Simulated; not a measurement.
C₃H₁₁OSi: geometry relaxation (part 1 of 3)

The run: geometry relaxation of C₃H₁₁OSi, multiplicity 2. Method and program: UKS PBE0-D4/def2-SVP.

The input holds or restrains some coordinates. Figures and captions count atoms from 1; the log counts them from 0 in places.

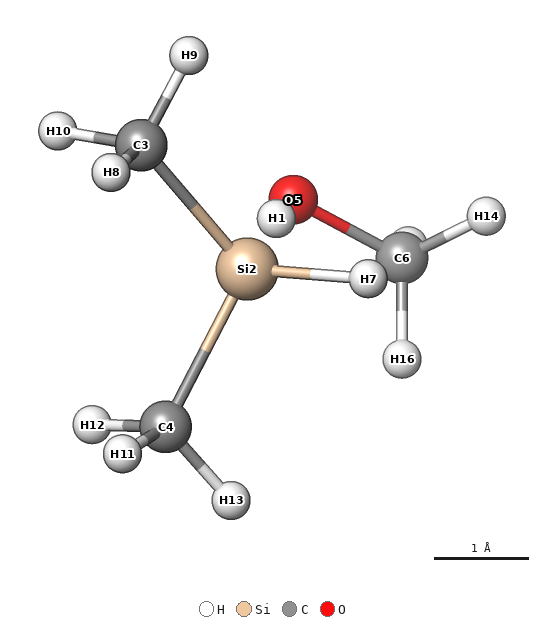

Fig. 1: The structure as given in the input (ball-and-stick view, seen at a tilt; atoms are numbered from 1 in the order of the input).

## Input file
```yaml
crystal:
  periodic: [false, false, false]
  atoms:
    - {symbol: H, position_ang: [-0.521400, 0.432000, -0.779400]}
    - {symbol: Si, position_ang: [0.522300, 0.242400, 0.763000]}
    - {symbol: C, position_ang: [-0.384500, 1.190000, 2.133600]}
    - {symbol: C, position_ang: [0.567100, -1.625500, 1.102300]}
    - {symbol: O, position_ang: [-1.206300, 0.390200, -1.852800]}
    - {symbol: C, position_ang: [-0.372100, 0.165800, -2.922900]}
    - {symbol: H, position_ang: [1.860400, 0.787500, 0.497200]}
    - {symbol: H, position_ang: [0.097200, 1.041000, 3.097600]}
    - {symbol: H, position_ang: [-0.399400, 2.257000, 1.935700]}
    - {symbol: H, position_ang: [-1.414800, 0.858400, 2.225100]}
    - {symbol: H, position_ang: [0.921500, -1.834800, 2.109600]}
    - {symbol: H, position_ang: [-0.420900, -2.068200, 1.002700]}
    - {symbol: H, position_ang: [1.226600, -2.138900, 0.408500]}
    - {symbol: H, position_ang: [0.318000, 1.003000, -3.103500]}
    - {symbol: H, position_ang: [-1.012200, 0.055500, -3.803700]}
    - {symbol: H, position_ang: [0.218600, -0.755300, -2.813000]}
basis:
  gaussian: {orbitals: def2-SVP}
magnetization: {spin_polarized: true, initial_magnetization: 1}
hamiltonian: {xc: pbe0, dispersion: d4}
relax: {f_tol: 0.04, max_steps: 150, escape_saddle: false, constraints: [{distance: [0, 4]}, {distance: [0, 1]}]}
```

Command:
```bash
dft run in.yaml --threads 4 --pin off --events-out ev --progress --plain --max-ram 66560MiB --backend cpu
```

## What the program printed
```
Functional definition: PBE0
  name "PBE0"
  cite "Adamo & Barone, J. Chem. Phys. 110, 6158 (1999) doi:10.1063/1.478522"
  cite "Perdew, Burke & Ernzerhof, Phys. Rev. Lett. 77, 3865 (1996) doi:10.1103/PhysRevLett.77.3865"
  parent pbe
  parameter a = 0.25
  parameter kappa = 0.804
  parameter beta = 0.06672455060314922
  exchange = (1 - a)*pbe_x(kappa = kappa, mu = beta*pi^2/3) + a*exact_x
  correlation = pbe_c(beta = beta)
1409 factors; integrals over basis functions are off by at most 3.9e-4 eV
mean field evaluation 1: about -13186.1333 eV, gradient 4.8e1 eV
mean field evaluation 2: about -13177.3302 eV, gradient 6.4e1 eV
mean field evaluation 4: about -13196.9436 eV, gradient 3.2e0 eV
mean field evaluation 8: about -13197.0145 eV, gradient 1.1e-1 eV
mean field evaluation 16: about -13197.0146 eV, gradient 2.4e-4 eV
mean field -13197.01460219 eV, -484.9813413728 hartree, gradient 6.7e-5 eV, S^2 0.758574; 0 other end points of the search recorded, 0 dependent functions left out
the calculation of the forces begins
reference -13197.01463462 eV, -484.9813425645 hartree; 26, 25 occupied and 103, 104 virtual orbitals, 1409 factors
relax step   1: F+E_penalty+E_count = -13197.24987884 eV  Δ(F+E_penalty+E_count) = +0.000e0 eV  max|allowed force component| = 7.800e-1 eV/Å  Δτ_max = 0.0000 Å  (33 SCF iters, accepted)
  distance H 0 - O 4 held at 1.273979 Å   reaction = +2.2643e0 eV/Å
  distance H 0 - Si 1 held at 1.871966 Å   reaction = +5.3715e-1 eV/Å
these checks for a lower state are left out or cut short: starts, cluster_reference, orbital_swaps, neighbouring_geometries, increment
1409 factors; integrals over basis functions are off by at most 4.0e-4 eV
mean field -13197.07664025 eV, -484.9836212294 hartree, gradient 2.3e-5 eV, S^2 0.758472; 0 other end points of the search recorded, 0 dependent functions left out
[... from here on the field's lines of each further geometry are left out, up to the last ...]
relax step   2: F+E_penalty+E_count = -13197.31260353 eV  Δ(F+E_penalty+E_count) = -6.272e-2 eV  max|allowed force component| = 2.234e-1 eV/Å  Δτ_max = 0.0725 Å  (36 SCF iters, accepted)
relax step   3: F+E_penalty+E_count = -13197.31885687 eV  Δ(F+E_penalty+E_count) = -6.253e-3 eV  max|allowed force component| = 1.479e-1 eV/Å  Δτ_max = 0.1016 Å  (33 SCF iters, accepted)
relax step   4: F+E_penalty+E_count = -13197.32229001 eV  Δ(F+E_penalty+E_count) = -3.433e-3 eV  max|allowed force component| = 6.506e-2 eV/Å  Δτ_max = 0.0651 Å  (34 SCF iters, accepted)
relax step   5: F+E_penalty+E_count = -13197.32457691 eV  Δ(F+E_penalty+E_count) = -2.287e-3 eV  max|allowed force component| = 4.672e-2 eV/Å  Δτ_max = 0.0782 Å  (36 SCF iters, accepted)
relax step   6: F+E_penalty+E_count = -13197.32003864 eV  Δ(F+E_penalty+E_count) = +4.538e-3 eV  max|allowed force component| = 3.836e-1 eV/Å  Δτ_max = 0.1994 Å  (36 SCF iters, rejected (line search))
relax step   7: F+E_penalty+E_count = -13197.32448879 eV  Δ(F+E_penalty+E_count) = +8.812e-5 eV  max|allowed force component| = 4.618e-2 eV/Å  Δτ_max = 0.0118 Å  (31 SCF iters, rejected (line search))
relax step   8: F+E_penalty+E_count = -13197.32488076 eV  Δ(F+E_penalty+E_count) = -3.039e-4 eV  max|allowed force component| = 8.064e-3 eV/Å  Δτ_max = 0.0057 Å  (29 SCF iters, accepted)
relax step   9: F+E_penalty+E_count = -13197.32714660 eV  Δ(F+E_penalty+E_count) = -2.266e-3 eV  max|allowed force component| = 4.222e-2 eV/Å  Δτ_max = 0.0980 Å  (32 SCF iters, accepted)
relax step  10: F+E_penalty+E_count = -13197.32601397 eV  Δ(F+E_penalty+E_count) = +1.133e-3 eV  max|allowed force component| = 2.788e-1 eV/Å  Δτ_max = 0.1463 Å  (36 SCF iters, rejected (line search))
relax step  11: F+E_penalty+E_count = -13197.32870048 eV  Δ(F+E_penalty+E_count) = -1.554e-3 eV  max|allowed force component| = 6.567e-2 eV/Å  Δτ_max = 0.0713 Å  (34 SCF iters, accepted)
relax step  12: F+E_penalty+E_count = -13197.33000753 eV  Δ(F+E_penalty+E_count) = -1.307e-3 eV  max|allowed force component| = 9.557e-2 eV/Å  Δτ_max = 0.0731 Å  (34 SCF iters, accepted)
relax step  13: F+E_penalty+E_count = -13197.33069301 eV  Δ(F+E_penalty+E_count) = -6.855e-4 eV  max|allowed force component| = 1.844e-1 eV/Å  Δτ_max = 0.0866 Å  (34 SCF iters, accepted)
relax step  14: F+E_penalty+E_count = -13197.33255045 eV  Δ(F+E_penalty+E_count) = -1.857e-3 eV  max|allowed force component| = 1.235e-1 eV/Å  Δτ_max = 0.0362 Å  (34 SCF iters, accepted)
relax step  15: F+E_penalty+E_count = -13197.33610419 eV  Δ(F+E_penalty+E_count) = -3.554e-3 eV  max|allowed force component| = 7.757e-2 eV/Å  Δτ_max = 0.1117 Å  (35 SCF iters, accepted)
relax step  16: F+E_penalty+E_count = -13197.33631997 eV  Δ(F+E_penalty+E_count) = -2.158e-4 eV  max|allowed force component| = 2.021e-1 eV/Å  Δτ_max = 0.1171 Å  (34 SCF iters, accepted)
relax step  17: F+E_penalty+E_count = -13197.34047802 eV  Δ(F+E_penalty+E_count) = -4.158e-3 eV  max|allowed force component| = 9.495e-2 eV/Å  Δτ_max = 0.0312 Å  (34 SCF iters, accepted)
relax step  18: F+E_penalty+E_count = -13197.34082804 eV  Δ(F+E_penalty+E_count) = -3.500e-4 eV  max|allowed force component| = 8.652e-2 eV/Å  Δτ_max = 0.0527 Å  (36 SCF iters, accepted)
relax step  19: F+E_penalty+E_count = -13197.34384441 eV  Δ(F+E_penalty+E_count) = -3.016e-3 eV  max|allowed force component| = 2.184e-2 eV/Å  Δτ_max = 0.0635 Å  (35 SCF iters, accepted)
relax step  20: F+E_penalty+E_count = -13197.33968746 eV  Δ(F+E_penalty+E_count) = +4.157e-3 eV  max|allowed force component| = 3.267e-1 eV/Å  Δτ_max = 0.1606 Å  (34 SCF iters, rejected (line search))
relax step  21: F+E_penalty+E_count = -13197.34608902 eV  Δ(F+E_penalty+E_count) = -2.245e-3 eV  max|allowed force component| = 4.300e-2 eV/Å  Δτ_max = 0.0781 Å  (32 SCF iters, accepted)
relax step  22: F+E_penalty+E_count = -13197.34660667 eV  Δ(F+E_penalty+E_count) = -5.176e-4 eV  max|allowed force component| = 1.206e-1 eV/Å  Δτ_max = 0.0978 Å  (33 SCF iters, accepted)
relax step  23: F+E_penalty+E_count = -13197.34811378 eV  Δ(F+E_penalty+E_count) = -1.507e-3 eV  max|allowed force component| = 6.290e-2 eV/Å  Δτ_max = 0.0156 Å  (32 SCF iters, accepted)
relax step  24: F+E_penalty+E_count = -13197.34885068 eV  Δ(F+E_penalty+E_count) = -7.369e-4 eV  max|allowed force component| = 8.375e-3 eV/Å  Δτ_max = 0.0294 Å  (34 SCF iters, accepted)
the calculation of the forces begins
reference -13197.09792034 eV, -484.9844032584 hartree; 26, 25 occupied and 103, 104 virtual orbitals, 1409 factors
relax step  25: F+E_penalty+E_count = -13197.34945522 eV  Δ(F+E_penalty+E_count) = -6.045e-4 eV  max|allowed force component| = 2.928e-2 eV/Å  Δτ_max = 0.0610 Å  (34 SCF iters, accepted)
  distance H 0 - O 4 held at 1.273979 Å   reaction = +2.3201e0 eV/Å
  distance H 0 - Si 1 held at 1.871966 Å   reaction = +5.5987e-1 eV/Å
1409 factors; integrals over basis functions are off by at most 4.2e-4 eV
mean field evaluation 192: about -13197.0311 eV, gradient 3.0e0 eV
```

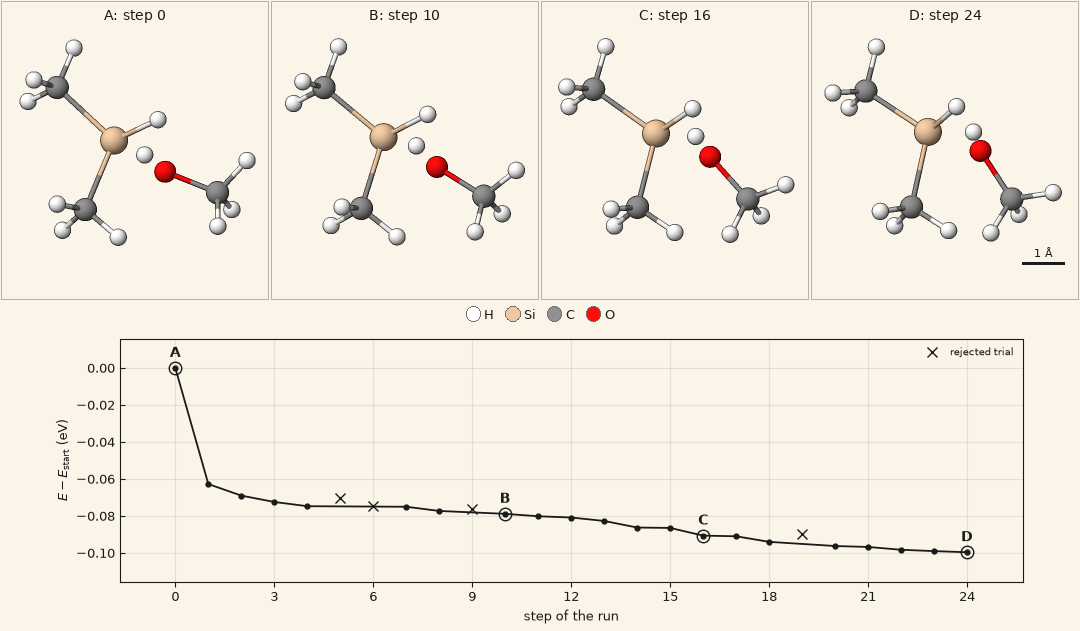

Fig. 2: Frames of the restrained relaxation (ball-and-stick view, seen at a tilt) above the curves, on which the letters mark them (the first geometry is step 0 here and step 1 in the log).

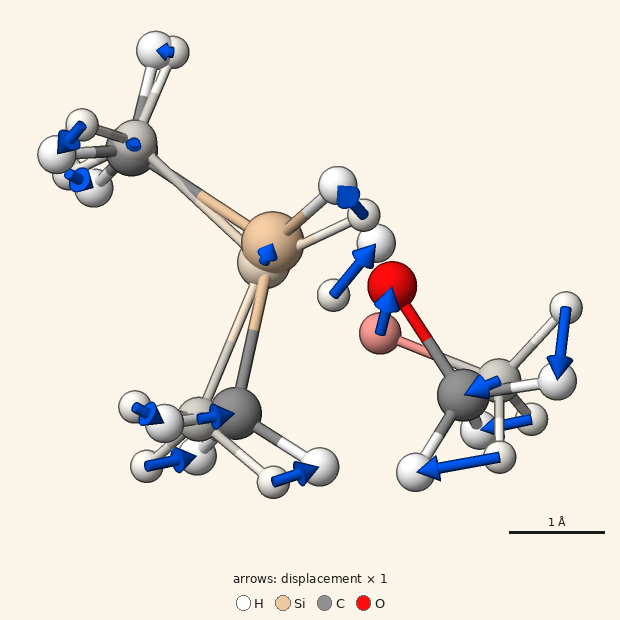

Fig. 3: Start (faint) and end (solid) with the displacements as blue arrows, at true length (ball-and-stick view, seen at a tilt). The two geometries are laid on each other by the best rigid fit. Over 24 geometry steps the energy falls by 0.100 eV. The largest force component goes from 0.78 to 0.029 eV/Å. The line search rejected the trial steps at points 5, 6, 9, 19 (counted from 0) and went back. H16 moves most after the best rigid fit: 0.91 Å. Largest moves by element: H 0.91 Å, O 0.57 Å, C 0.43 Å, Si 0.26 Å. Distances before and after: Si2–H7 1.469 → 1.498 Å, Si2–C4 1.899 → 1.875 Å, Si2–C3 1.897 → 1.874 Å, C3–H10 1.086 → 1.101 Å. (Atoms are counted from 1 in the order of the input.)

```
mean field -13197.09788870 eV, -484.9844020957 hartree, gradient 2.4e-5 eV, S^2 0.758064; 1 other end points of the search recorded, 0 dependent functions left out
the calculation of the forces begins
reference -13197.09792034 eV, -484.9844032584 hartree; 26, 25 occupied and 103, 104 virtual orbitals, 1409 factors
Total energy: -13197.34948686 eV, -484.9936481574 hartree
Atom 0 at    -0.030467     0.999530    -0.824337 Å, force    -1.468242    -0.491717    -1.077314 eV/Å
Atom 1 at     0.690188     0.454329     0.815074 Å, force    -0.225216     0.157263    -0.495736 eV/Å
Atom 2 at    -0.526591     1.108639     2.080888 Å, force    -0.013554    -0.013706     0.016354 eV/Å
Atom 3 at     0.692284    -1.418427     0.718913 Å, force     0.008476    -0.013382     0.008785 eV/Å
Atom 4 at    -0.956583     0.818807    -1.680299 Å, force     1.681557     0.338383     1.556549 eV/Å
Atom 5 at    -0.493358    -0.110819    -2.600441 Å, force     0.000486     0.000491    -0.015333 eV/Å
Atom 6 at     2.070861     1.000069     1.018404 Å, force     0.003574     0.000313     0.006275 eV/Å
Atom 7 at    -0.285873     0.725278     3.087296 Å, force    -0.010179     0.008677    -0.021197 eV/Å
Atom 8 at    -0.509958     2.207987     2.118983 Å, force     0.000103     0.000330     0.000690 eV/Å
Atom 9 at    -1.548668     0.790074     1.821969 Å, force     0.029285     0.006039     0.003398 eV/Å
Atom 10 at     0.980169    -1.852972     1.691197 Å, force    -0.003840     0.000776    -0.008414 eV/Å
Atom 11 at    -0.312481    -1.788116     0.461561 Å, force     0.009229     0.004300     0.002193 eV/Å
Atom 12 at     1.400716    -1.784668    -0.039540 Å, force    -0.006556     0.004874     0.005387 eV/Å
Atom 13 at     0.423063     0.204003    -3.140440 Å, force    -0.019288     0.003763     0.006351 eV/Å
Atom 14 at    -1.288812    -0.237569    -3.358013 Å, force     0.016321    -0.000388     0.005782 eV/Å
Atom 15 at    -0.304391    -1.116045    -2.171215 Å, force    -0.002158    -0.006015     0.006230 eV/Å
Dipole moment:     0.210667    -0.281703     0.277784 e Å
```

## Trajectory as extended XYZ (Å, eV, eV/Å), 25 frames, from step=1 to step=25
```
16
Properties=species:S:1:pos:R:3:forces:R:3 step=1 energy=-13197.24988
H    -0.5214    0.4320   -0.7794   -0.7911  -0.0655  -1.5472
Si    0.5223    0.2424    0.7630   -1.0795  -0.4427   0.0201
C    -0.3845    1.1900    2.1336    0.3679  -0.3134  -0.5454
C     0.5671   -1.6255    1.1023    0.0167   0.6819  -0.1729
O    -1.2063    0.3902   -1.8528    0.6210   0.1421   2.2870
C    -0.3721    0.1658   -2.9229    0.1867   0.0851   0.4833
H     1.8604    0.7875    0.4972    0.4665   0.2088  -0.0888
H     0.0972    1.0410    3.0976    0.2931  -0.1221   0.4293
H    -0.3994    2.2570    1.9357    0.0184   0.5231  -0.1576
H    -1.4148    0.8584    2.2251   -0.4685  -0.2218  -0.0230
H     0.9215   -1.8348    2.1096    0.1889  -0.0153   0.4857
H    -0.4209   -2.0682    1.0027   -0.4713  -0.1020  -0.0492
H     1.2266   -2.1389    0.4085    0.3157  -0.1868  -0.3639
H     0.3180    1.0030   -3.1035    0.2646   0.1677  -0.2385
H    -1.0122    0.0555   -3.8037   -0.1451  -0.0587  -0.3385
H     0.2186   -0.7553   -2.8130    0.2158  -0.2805  -0.1806
```

The PBE0-D4/def2-SVP run behind this (16 atoms in its input) took 78 s (wall time) on 4 threads of AMD EPYC 7R13. The host was shared with other jobs. The program was a development build.
